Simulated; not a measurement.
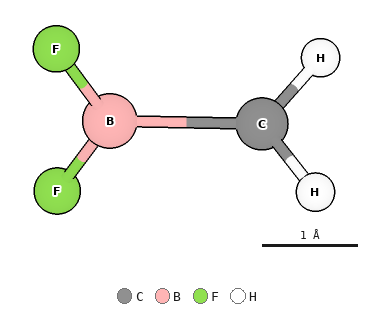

*The structure (ball-and-stick view, seen at a tilt).*

Run report: CH$_{2}$BF$_{2}$ (charge +1), single-point calculation

The run: single-point calculation of CH$_{2}$BF$_{2}$, charge +1. Method and program: RKS PBE-D4/def2-TZVPP.

The geometry is a minimum found at another level. The geometry comes from this level: PBE0-D4/def2-TZVP.

## Input
```yaml
crystal:
  periodic: [false, false, false]
  atoms:
    - {symbol: C, position_ang: [-0.304506, 0.714608, -0.147684]}
    - {symbol: B, position_ang: [0.312732, -0.733853, 0.151231]}
    - {symbol: F, position_ang: [0.195485, -1.150491, 1.364265]}
    - {symbol: F, position_ang: [0.859975, -1.326356, -0.852744]}
    - {symbol: H, position_ang: [0.279398, 1.637134, -0.046942]}
    - {symbol: H, position_ang: [-1.343083, 0.858958, -0.468116]}
basis:
  gaussian: {orbitals: def2-TZVPP}
total_charge: 1
hamiltonian: {xc: pbe, dispersion: d4}
```

Run on 2 threads of Arm Neoverse V1, 23 GiB of memory available, shared host.

Launched with:
```bash
dft run in.yaml --threads 2 --pin off --events-out ev --progress --plain --max-ram 4352MiB
```

## Log
```
Functional definition: PBE
  name "PBE"
  cite "Perdew, Burke & Ernzerhof, Phys. Rev. Lett. 77, 3865 (1996) doi:10.1103/PhysRevLett.77.3865"
  parent pbe
  parameter kappa = 0.804
  parameter beta = 0.06672455060314922
  exchange = pbe_x(kappa = kappa, mu = beta*pi^2/3)
  correlation = pbe_c(beta = beta)
779 factors; their error is unknown
mean field evaluation 1: about -7155.6654 eV, gradient 9.0e1 eV
mean field evaluation 2: about -7075.5650 eV, gradient 2.1e2 eV
mean field evaluation 4: about -7166.5029 eV, gradient 9.7e0 eV
mean field evaluation 8: about -7166.7091 eV, gradient 2.0e-1 eV
mean field evaluation 16: about -7166.6950 eV, gradient 2.2e-4 eV
mean field -7166.69497641 eV, -263.3711826229 hartree, gradient 5.8e-5 eV, S^2 0.000000; 0 other end points of the search recorded, 0 dependent functions left out
reference -7166.69501008 eV, -263.3711838599 hartree; 15, 15 occupied and 137, 137 virtual orbitals, 779 factors
Total energy: -7166.75269902 eV, -263.3733038895 hartree
```

## Summary

| quantity | value |
| --- | --- |
| outcome | converged |
| total energy | −7166.7527 eV |
| mean-field energy | −7166.6950 eV |
| dispersion energy | −0.0577 eV |
| SCF solution under orbital rotations | stable |
| wall time | 1.1 s (CPU time 2.2 s) |
| peak memory | 0.12 GiB |
